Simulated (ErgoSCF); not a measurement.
# B3LYP/6-31G(d) (spherical functions) run of CH2Cl2 (dichloromethane)

What is the energy change on altering one bond length of CH2Cl2 (dichloromethane) at B3LYP/6-31G* (spherical functions)? 

Program for the calculation: ErgoSCF 3.8.

6 further runs of the same task are left out: 3 that didn't finish, 3 set aside as unsound or not needed. Runs told in other sessions of the task aren't counted.

**What was measured.**

NIST CCCBDB quotes, for the gas: dipole moment 1.6 D.

The runs below are set against these values where they give the same quantity.

### 1 The structure to begin with

CH2Cl2: 5 atoms, total charge 0, spin state singlet. As SMILES, `ClCCl`. Geometry: relaxed at PBE0-D4/def2-TZVP.

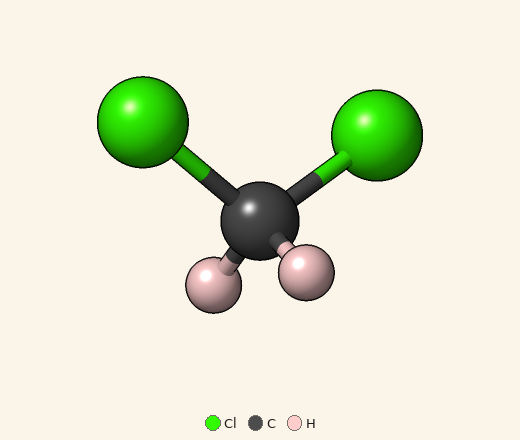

Viewed from a chosen angle; chlorine green, carbon dark grey, hydrogen pink.

### 2 The energy at B3LYP/6-31G(d) (spherical functions)

Input file job.ego:

```
set_nthreads("env")
XC.sparse_mode = 0
XC.angint = 41
XC.radint = 1e-11
scf.convergence_threshold = 1e-06
scf.output_mulliken_pop = 1
basis = "6-31G*"
scf.max_number_of_iterations = 120
scf.use_diagonalization = 1
tmpdir = "."
molecule_inline
Cl 3.08167088 -0.63999355 0.50145772
C  -0.19103241 -0.15622366 0.11884488
Cl -0.89614592 2.42725872 -1.86092670
H  -0.99212511 -1.84569551 -0.72582491
H  -1.00232963 0.21467289 1.96646790
EOF
run "B3LYP-G"
```

The basis set 6-31G* is read from a file made from the Basis Set Exchange's data (not shown).

Launch:

```sh
ergo job.ego
```

Log:

```text
[...]
INDF Weighted mixed functional:
[...]
INSC Energy   1 =       -547.89734693915
[...]
INDE E_LUMO =         -0.00472854654
[...]
INSC Energy  20 =       -959.68813632992  ( diff     -0.000000000025693 )
[...]
RESC CONVERGED after  20 iterations.
RESC FINAL ENERGY:       -959.68813632992
[...]
INSC SCF: dipole_moment_x [atomic units] =      -0.49550779
INSC SCF: dipole_moment_y [atomic units] =      -0.40521977
INSC SCF: dipole_moment_z [atomic units] =       0.30823128
[...]
```

It took 28 s on 1 thread of Arm Neoverse N1, shared host.

### 3 The distorted shape at the same level

Input file ergo.in:

```
set_nthreads("env")
molecule_inline Angstrom
Cl 1.817315 -1.022232 0.789186
C  0.085475 -0.766232 0.586716
Cl -0.474220 1.284450 -0.984760
H  -0.338445 -1.660262 0.139736
H  -0.343845 -0.569962 1.564436
EOF
scf.max_number_of_iterations = 120
tmpdir = "."
scf.use_diagonalization = 1
basis = "6-31G*"
scf.convergence_threshold = 1e-06
XC.radint = 1e-11
XC.sparse_mode = 0
scf.output_mulliken_pop = 1
XC.angint = 41
run "B3LYP-G"
```

The basis set 6-31G* is read from a file made from the Basis Set Exchange's data (not shown).

Launch:

```sh
ergo < ergo.in
```

Log:

```text
[...]
INDF Weighted mixed functional:
[...]
INSC Energy   1 =       -545.42889250116
[...]
INDE E_LUMO =         -0.16775566859
[...]
INSC Energy  35 =       -959.60846613660  ( diff     -0.000000000006366 )
[...]
RESC CONVERGED after  35 iterations.
RESC FINAL ENERGY:       -959.60846613660
[...]
INSC SCF: dipole_moment_x [atomic units] =       0.08670875
INSC SCF: dipole_moment_y [atomic units] =      -1.30273587
INSC SCF: dipole_moment_z [atomic units] =       0.99729065
[...]
```

Wall time 44 s (1 thread of Arm Neoverse N1, shared host).

### 4 Summary of results

At B3LYP/6-31G* (spherical functions):

| quantity | value |
| --- | --- |
| first shape: total energy | -959.68814 Eh |
| first shape: dipole moment | 1.81 D |
| distorted shape: total energy | -959.60847 Eh |
| distorted shape: dipole moment | 4.18 D |
| energy change with the C2–Cl3 bond stretched from 1.762 to 2.643 Å | 2.168 eV |

What this shows: One bond (distorted shape) is far stretched, which a spin-restricted single reference describes badly; a broken-symmetry solution may lie lower. With the C2–Cl3 bond stretched from 1.762 to 2.643 Å the energy rises by 2.17 eV (209 kJ/mol). The first shape isn't relaxed at this level, so the change isn't measured from a minimum. A restricted reference can't describe the breaking bond well at this length. Mulliken charges (first shape) run from -0.45 on C2 to +0.24 on H5; they depend strongly on the basis. The measured dipole moment is 1.60 D (NIST CCCBDB); the computed value is 0.21 D (13 %) too high. Mulliken charges (distorted shape) run from -0.30 on C2 to +0.25 on H5.
